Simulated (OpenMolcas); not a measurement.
**Multiconfigurational calculation for Ni³⁺**

System: Ni³⁺, among 2 point charges of −2 e at 1.92 Å, linear (D∞h), whose field is part of the energies.
Method: state-averaged CASSCF, active space 7 electrons in the shell 3d, basis ANO-RCC-VDZP, DKH2 scalar Hamiltonian, spin-orbit coupling by RASSI with atomic mean-field integrals (OpenMolcas).

## Results in brief

| quantity | value |
| --- | --- |
| outcome | converged |
| energy of the lowest spin-free term | −1520.28219 hartree |
| energy of the lowest spin-orbit level | −1520.28770 hartree |
| largest spread among components of a term | 0.0 cm⁻¹ |
| hardware | 1 CPU thread, shared host |
| wall time | 8.8 s |

## Remarks

Without dynamic correlation the splittings between terms come out too large, often by 20 to 50 %. Caveats: point charges lack covalency, field too small at true ligand charges; small active space favours high spin, ground spin may be wrong.

## Input
```
&GATEWAY
Coord
1

Ni 0.0 0.0 0.0
Basis=ANO-RCC-VDZP
Group=XYZ
NoMove
AngMom=0.0 0.0 0.0
AMFI
XField
1 Angstrom 0
0.000000 0.000000 1.920000 -2.000000
&SEWARD
&RASSCF
FileOrb=start.orb
Symmetry=1
Spin=4
nActEl=7 0 0
Inactive=3 6
Ras2=5 0
CIRoot=10 10 1
SDav=10
CIMx=300
Iter=120 100
PrWF=0.3
OrbListing=Nothing
MaxOrb=0
>>> COPY $Project.JobIph JOB001
&RASSCF
FileOrb=start.orb
Symmetry=1
Spin=2
nActEl=7 0 0
Inactive=3 6
Ras2=5 0
CIRoot=40 40 1
SDav=40
CIMx=300
Iter=120 100
PrWF=0.3
OrbListing=Nothing
MaxOrb=0
>>> COPY $Project.JobIph JOB002
&RASSI
NrOfJobIphs=2 10 40
1 2 3 4 5 6 7 8 9 10
1 2 3 4 5 6 7 8 9 10 11 12 13 14 15 16 17 18 19 20 21 22 23 24 25 26 27
28 29 30 31 32 33 34 35 36 37 38 39 40
IphNames
JOB001
JOB002
EJob
SpinOrbit
DIPRint=1.0
SOCoupling=1000.0
Subsets=2
Property=9
'ANGMOM' 1 'ANGMOM' 2 'ANGMOM' 3 'MLTPL  1' 1 'MLTPL  1' 2 'MLTPL  1' 3
'AMFI' 1 'AMFI' 2 'AMFI' 3
SOProperty=3
'ANGMOM' 1 'ANGMOM' 2 'ANGMOM' 3
```

The file start.orb holds starting orbitals from an earlier step. A driver script formed the levels outside the program, from RASSI's spin-orbit matrix and the active-space energies, averaged over the components of each term or state.

Command:
```bash
OMP_NUM_THREADS=1 MOLCAS_MEM=1689 MOLCAS_PROJECT=a pymolcas a.inp > a.log  # once for each step of the input, in one work folder
```

## Log (extracts)
```
--- SEWARD ---
Basis set label: NI.ANO-RCC...5S4P2D1F.

      Electronic valence basis set:
      ------------------
      Associated Effective Charge  28.000000 au
      Associated Actual Charge     28.000000 au
      Nuclear Model: Point charge

      Shell  nPrim  nBasis  Cartesian Spherical Contaminant
         s      21       5        X
         p      15       4        X
         d      10       2                 X
         f       6       1                 X
                  Relativistic Douglas-Kroll-Hess integrals:
                    - DKH order of Hamiltonian: 2
                    - DKH order of Properties : 0
                  Atomic mean-field integrals
--- RASSCF ---
Wave function specifications:
      -----------------------------

      Number of closed shell electrons          18
      Number of electrons in active shells       7
      Max number of holes in RAS1 space          0
      Max nr of electrons in RAS3 space          0
      Number of inactive orbitals                9
      Number of active orbitals                  5
      Number of secondary orbitals              20
      Spin quantum number                      1.5
      State symmetry                             1
Orbital specifications:
      -----------------------

      Symmetry species                           1   2
                                                ag  au
      Frozen orbitals                            0   0
      Inactive orbitals                          3   6
      Active orbitals                            5   0
      RAS1 orbitals                              0   0
      RAS2 orbitals                              5   0
      RAS3 orbitals                              0   0
      Secondary orbitals                         7  13
      Deleted orbitals                           0   0
      Number of basis functions                 15  19
      Number of CSFs                            10
      Number of root(s) required                10
      Iter CI   SX   CI       RASSCF       Energy    max ROT     max BLB   max BLB  Level Ln srch  Step   QN
          iter iter root      energy       change     param      element    value   shift minimum  type update
 Nr of preliminary CI iterations:   1
      Total energies have been shifted. Add                -1000.00 au
        1   1    7    0  -519.83367035    0.00E+00  -1.71E-01*   6  13 1  7.06E-01*  0.00   0.00    SX    NO
        2   1    7    0  -520.15222404   -3.19E-01* -8.38E-02    5  11 2  4.32E-01*  0.00   0.00    SX    NO
        3   1    7    0  -520.19258593   -4.04E-02* -6.54E-02    6  12 2 -2.39E-01*  0.00   0.00    SX    NO
        4   1    7    0  -520.21450927   -2.19E-02* -4.94E-02    5  11 2  1.88E-01*  0.00   0.00    SX    NO
        5   1    6    0  -520.22319805   -8.69E-03* -1.99E-02    6  12 2 -1.44E-01*  0.00   0.56    LS   YES
        6   1    6    0  -520.23904115   -1.58E-02*  2.37E-03    5  12 1  1.14E-02*  0.00   1.10    QN   YES
        7   1    5    0  -520.23918399   -1.43E-04* -1.41E-04    5  11 2  9.97E-04*  0.00   0.97    QN   YES
        8   1    4    0  -520.23918432   -3.31E-07*  2.27E-05    4  10 2  1.07E-04*  0.00   1.08    QN   YES
        9   1    3    0  -520.23918433   -5.08E-09  -2.84E-06    6  13 1  4.97E-06   0.00   1.01    QN   YES
      Convergence after  9 iterations
       10   1    3    0  -520.23918433   -2.34E-11  -2.84E-06    4  10 2 -3.58E-07   0.00   1.01    QN   YES
      Natural orbitals and occupation numbers for root  1
      sym 1:   1.500000   1.500000   1.000000   1.500000   1.500000
      Natural orbitals and occupation numbers for root  2
      sym 1:   1.500000   1.500000   1.000000   1.500000   1.500000
      Natural orbitals and occupation numbers for root  3
      sym 1:   1.598578   1.401422   1.000000   1.401422   1.598578
::    RASSCF root number  1 Total energy:  -1520.28218955
::    RASSCF root number  2 Total energy:  -1520.28218955
::    RASSCF root number  3 Total energy:  -1520.27364352
::    RASSCF root number  4 Total energy:  -1520.26701907
::    RASSCF root number  5 Total energy:  -1520.26701907
::    RASSCF root number  6 Total energy:  -1520.26476106
::    RASSCF root number  7 Total energy:  -1520.26476106
::    RASSCF root number  8 Total energy:  -1520.19554305
::    RASSCF root number  9 Total energy:  -1520.14735867
::    RASSCF root number 10 Total energy:  -1520.14735867
--- RASSCF ---
Wave function specifications:
      -----------------------------

      Number of closed shell electrons          18
      Number of electrons in active shells       7
      Max number of holes in RAS1 space          0
      Max nr of electrons in RAS3 space          0
      Number of inactive orbitals                9
      Number of active orbitals                  5
      Number of secondary orbitals              20
      Spin quantum number                      0.5
      State symmetry                             1
Orbital specifications:
      -----------------------

      Symmetry species                           1   2
                                                ag  au
      Frozen orbitals                            0   0
      Inactive orbitals                          3   6
      Active orbitals                            5   0
      RAS1 orbitals                              0   0
      RAS2 orbitals                              5   0
      RAS3 orbitals                              0   0
      Secondary orbitals                         7  13
      Deleted orbitals                           0   0
      Number of basis functions                 15  19
      Number of CSFs                            40
      Number of root(s) required                40
      Iter CI   SX   CI       RASSCF       Energy    max ROT     max BLB   max BLB  Level Ln srch  Step   QN
          iter iter root      energy       change     param      element    value   shift minimum  type update
 Nr of preliminary CI iterations:   1
      Total energies have been shifted. Add                -1000.00 au
        1   1    5    0  -520.09998351    0.00E+00   4.66E-03    6  13 1 -1.38E-02*  0.00   0.00    SX    NO
        2   1    6    0  -520.10021687   -2.33E-04*  2.91E-03    6  12 2 -1.70E-02*  0.00   0.00    SX    NO
        3   1    6    0  -520.10027503   -5.82E-05*  2.47E-03    6  12 2  1.14E-02*  0.00   0.00    SX    NO
        4   1    6    0  -520.10031061   -3.56E-05* -2.00E-03    6  12 2 -9.68E-03*  0.00   0.00    SX    NO
        5   1    6    0  -520.10033456   -2.40E-05* -8.91E-04    6  12 2  7.83E-03*  0.00   0.55    LS   YES
        6   1    4    0  -520.10038134   -4.68E-05* -8.14E-06    6  13 1 -3.48E-05   0.00   1.01    QN   YES
        7   1    3    0  -520.10038134   -1.85E-09   1.31E-06    6  12 2 -4.25E-06   0.00   1.04    QN   YES
      Convergence after  7 iterations
        8   1    3    0  -520.10038134   -1.30E-11   1.31E-06    6  12 2 -7.23E-07   0.00   1.04    QN   YES
      Natural orbitals and occupation numbers for root  1
      sym 1:   1.762831   1.749608   1.749608   0.541695   1.196258
      Natural orbitals and occupation numbers for root  2
      sym 1:   1.196258   1.762831   1.749608   0.541695   1.749608
      Natural orbitals and occupation numbers for root  3
      sym 1:   1.587248   1.586599   1.311178   1.002254   1.512721
::    RASSCF root number  1 Total energy:  -1520.18296196
::    RASSCF root number  2 Total energy:  -1520.18296196
::    RASSCF root number  3 Total energy:  -1520.18209994
::    RASSCF root number  4 Total energy:  -1520.18209994
::    RASSCF root number  5 Total energy:  -1520.18034172
::    RASSCF root number  6 Total energy:  -1520.17559946
::    RASSCF root number  7 Total energy:  -1520.17559946
::    RASSCF root number  8 Total energy:  -1520.17112320
::    RASSCF root number  9 Total energy:  -1520.16735092
::    RASSCF root number 10 Total energy:  -1520.16735092
::    RASSCF root number 11 Total energy:  -1520.16300250
::    RASSCF root number 12 Total energy:  -1520.16300250
::    RASSCF root number 13 Total energy:  -1520.15989676
::    RASSCF root number 14 Total energy:  -1520.15989676
::    RASSCF root number 15 Total energy:  -1520.15751328
::    RASSCF root number 16 Total energy:  -1520.15751328
::    RASSCF root number 17 Total energy:  -1520.14280383
::    RASSCF root number 18 Total energy:  -1520.14280383
::    RASSCF root number 19 Total energy:  -1520.14081646
::    RASSCF root number 20 Total energy:  -1520.14081646
::    RASSCF root number 21 Total energy:  -1520.13146501
::    RASSCF root number 22 Total energy:  -1520.12362574
::    RASSCF root number 23 Total energy:  -1520.12362574
::    RASSCF root number 24 Total energy:  -1520.11716280
::    RASSCF root number 25 Total energy:  -1520.11657468
::    RASSCF root number 26 Total energy:  -1520.11657468
::    RASSCF root number 27 Total energy:  -1520.10077295
::    RASSCF root number 28 Total energy:  -1520.10077295
::    RASSCF root number 29 Total energy:  -1520.04514325
::    RASSCF root number 30 Total energy:  -1520.04051991
--- RASSI ---
SPIN-FREE ENERGIES:
  (Shifted by EMIN (a.u.) =      -1520.2821895471)

 SF State       Relative EMIN(au)   Rel lowest level(eV)    D:o, cm**(-1)      L_eff

     1             0.0000000000        0.0000000000              0.0000         3.0
     2             0.0000000000        0.0000000000              0.0000         3.0
     3             0.0085460241        0.2325491618           1875.6355         2.7
     4             0.0151704819        0.4128098428           3329.5359         2.9
     5             0.0151704819        0.4128098428           3329.5359         2.9
     6             0.0174284861        0.4742532666           3825.1106         3.0
     7             0.0174284861        0.4742532666           3825.1106         3.0
     8             0.0866464960        2.3577712686          19016.7078         1.5
    11             0.0992275842        2.7001201187          21777.9375         4.0
    12             0.0992275842        2.7001201187          21777.9375         4.0
    13             0.1000896023        2.7235768265          21967.1286         4.1
    14             0.1000896023        2.7235768265          21967.1286         4.1
    15             0.1018478250        2.7714205048          22353.0139         4.0
    16             0.1065900879        2.9004640505          23393.8202         4.1
    17             0.1065900879        2.9004640505          23393.8202         4.1
    18             0.1110663453        3.0222692210          24376.2452         4.8
    19             0.1148386273        3.1249182445          25204.1654         4.6
    20             0.1148386273        3.1249182445          25204.1654         4.6
    21             0.1191870499        3.2432448514          26158.5338         4.0
    22             0.1191870499        3.2432448514          26158.5338         4.0
    23             0.1222927890        3.3277563177          26840.1648         4.5
    24             0.1222927890        3.3277563177          26840.1648         4.5
    25             0.1246762658        3.3926140242          27363.2775         1.8
    26             0.1246762658        3.3926140242          27363.2775         1.8
     9             0.1348308787        3.6689351173          29591.9574         1.2
    10             0.1348308787        3.6689351173          29591.9574         1.2
    27             0.1393857182        3.7928786148          30591.6291         4.9
    28             0.1393857182        3.7928786148          30591.6291         4.9
    29             0.1413730887        3.8469577205          31027.8065         2.8
    30             0.1413730887        3.8469577205          31027.8065         2.8
    31             0.1507245363        4.1014235731          33080.2120         1.2
    32             0.1585638093        4.3147410607          34800.7336         5.0
    33             0.1585638093        4.3147410607          34800.7336         5.0
    34             0.1650267453        4.4906065081          36219.1841         2.0
    35             0.1656148697        4.5066101887          36348.2625         2.1
    36             0.1656148697        4.5066101887          36348.2625         2.1
    37             0.1814165989        4.9365971433          39816.3412         5.0
    38             0.1814165989        4.9365971433          39816.3412         5.0
    39             0.2370462938        6.4503582584          52025.6479         3.1
    40             0.2416696335        6.5761657411          53040.3537         3.0
Eigenvalues of complex Hamiltonian:
   -----------------------------------
  (Shifted by EMIN (a.u.) =      -1520.2821895471)

 SO State       Relative EMIN(au)   Rel lowest level(eV)    D:o, cm**(-1)     J-value

     1            -0.0055145609        0.0000000000              0.0000         1.7
     2            -0.0055145609        0.0000000000              0.0000         1.7
     3            -0.0023379577        0.0864397771            697.1838         2.4
     4            -0.0023379577        0.0864397771            697.1838         2.4
     5             0.0009481511        0.1758593525           1418.4013         2.5
     6             0.0009481511        0.1758593525           1418.4013         2.5
     7             0.0043771898        0.2691682476           2170.9883         2.2
     8             0.0043771898        0.2691682476           2170.9883         2.2
     9             0.0056712486        0.3043813814           2455.0014         4.1
    10             0.0056712486        0.3043813814           2455.0014         4.1
    11             0.0066654840        0.3314359060           2673.2109         3.6
    12             0.0066654840        0.3314359060           2673.2109         3.6
    13             0.0113633593        0.4592716057           3704.2753         3.5
    14             0.0113633593        0.4592716057           3704.2753         3.5
    15             0.0137856526        0.5251855633           4235.9072         3.1
    16             0.0137856526        0.5251855633           4235.9072         3.1
    17             0.0141571183        0.5352936610           4317.4345         2.4
    18             0.0141571183        0.5352936610           4317.4345         2.4
    19             0.0149609071        0.5571658671           4493.8458         3.4
    20             0.0149609071        0.5571658671           4493.8458         3.4
    21             0.0180394599        0.6409375587           5169.5100         2.4
    22             0.0180394599        0.6409375587           5169.5100         2.4
    23             0.0185212786        0.6540485116           5275.2570         1.9
    24             0.0185212786        0.6540485116           5275.2570         1.9
    25             0.0209936417        0.7213249389           5817.8780         1.8
    26             0.0209936417        0.7213249389           5817.8780         1.8
    27             0.0222944156        0.7567208002           6103.3649         1.9
    28             0.0222944156        0.7567208002           6103.3649         1.9
    29             0.0859114033        2.4878272240          20065.6798         1.8
    30             0.0859114033        2.4878272240          20065.6798         1.8
    31             0.0861255080        2.4936533112          20112.6703         2.3
    32             0.0861255080        2.4936533112          20112.6703         2.3
    33             0.0962160094        2.7682298423          22327.2794         3.7
    34             0.0962160094        2.7682298423          22327.2794         3.7
    35             0.0963142524        2.7709031688          22348.8413         4.2
    36             0.0963142524        2.7709031688          22348.8413         4.2
    37             0.0989373092        2.8422801821          22924.5357         4.5
    38             0.0989373092        2.8422801821          22924.5357         4.5
    39             0.1027052457        2.9448109575          23751.5022         3.2
    40             0.1027052457        2.9448109575          23751.5022         3.2
    41             0.1027084961        2.9448994041          23752.2155         3.7
Weights of the five most important spin-orbit-free states for each spin-orbit state.

 SO State  Total energy (au)           Spin-free states, spin, and weights
 -------------------------------------------------------------------------------------------------------
    1        -0.005515       2 1.5  0.4990    1 1.5  0.4990   21 0.5  0.0010   22 0.5  0.0010   32 0.5  0.0000
    2        -0.005515       2 1.5  0.4990    1 1.5  0.4990   21 0.5  0.0010   22 0.5  0.0010   32 0.5  0.0000
    3        -0.002338       2 1.5  0.4860    1 1.5  0.4860    6 1.5  0.0132    7 1.5  0.0132   16 0.5  0.0004
    4        -0.002338       2 1.5  0.4860    1 1.5  0.4860    6 1.5  0.0132    7 1.5  0.0132   16 0.5  0.0004
    5         0.000948       1 1.5  0.4763    2 1.5  0.4763    7 1.5  0.0209    6 1.5  0.0209    4 1.5  0.0019
    6         0.000948       1 1.5  0.4763    2 1.5  0.4763    6 1.5  0.0209    7 1.5  0.0209    4 1.5  0.0019
    7         0.004377       1 1.5  0.4643    2 1.5  0.4643    6 1.5  0.0207    7 1.5  0.0207    3 1.5  0.0124
    8         0.004377       1 1.5  0.4643    2 1.5  0.4643    6 1.5  0.0207    7 1.5  0.0207    3 1.5  0.0124
    9         0.005671       3 1.5  0.7776    5 1.5  0.1060    4 1.5  0.1060    7 1.5  0.0036    6 1.5  0.0036
   10         0.005671       3 1.5  0.7776    5 1.5  0.1060    4 1.5  0.1060    6 1.5  0.0036    7 1.5  0.0036
   11         0.006665       3 1.5  0.7726    4 1.5  0.0908    5 1.5  0.0908    2 1.5  0.0158    1 1.5  0.0158
   12         0.006665       3 1.5  0.7726    5 1.5  0.0908    4 1.5  0.0908    2 1.5  0.0158    1 1.5  0.0158
```

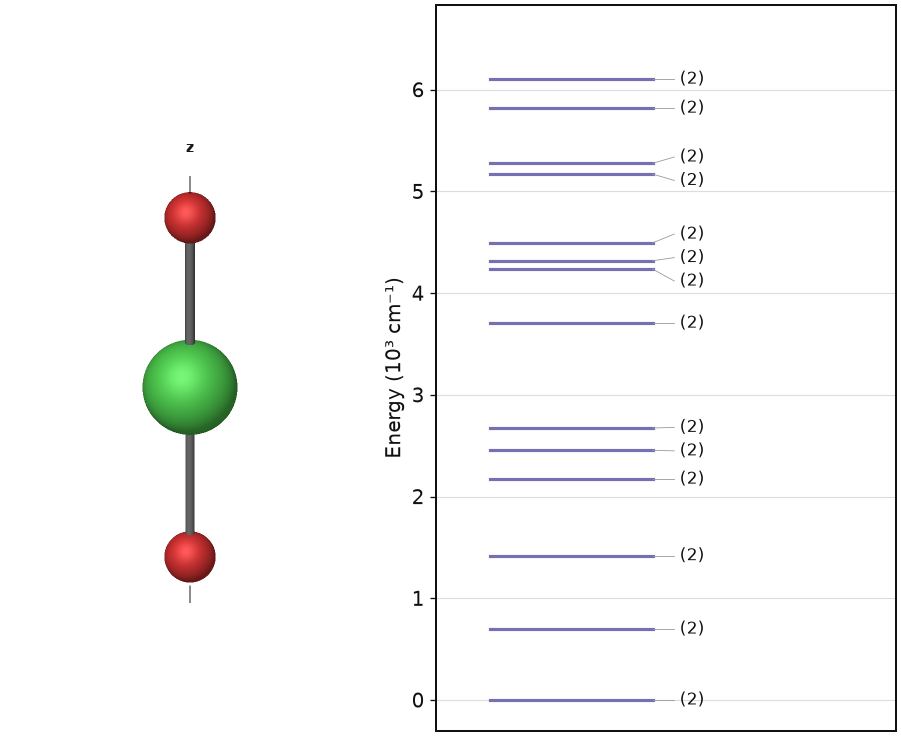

*Ni³⁺ (3d⁷) among 2 point charges of −2 e at 1.92 Å, arranged as: linear (D∞h), with its levels. Labels give the representation in O, Td, D4 or D3 as the site allows (double group for half-integer spin) where it could be assigned and, in brackets, the degeneracy; spin-free states, where drawn, share the zero of the spin-orbit levels.*

The ground level is a Kramers doublet, 100 % from states of spin multiplicity 4. Its principal g values are 0.00, 0.00 and 12.00, easy-axis. The next level lies at 697 cm⁻¹.
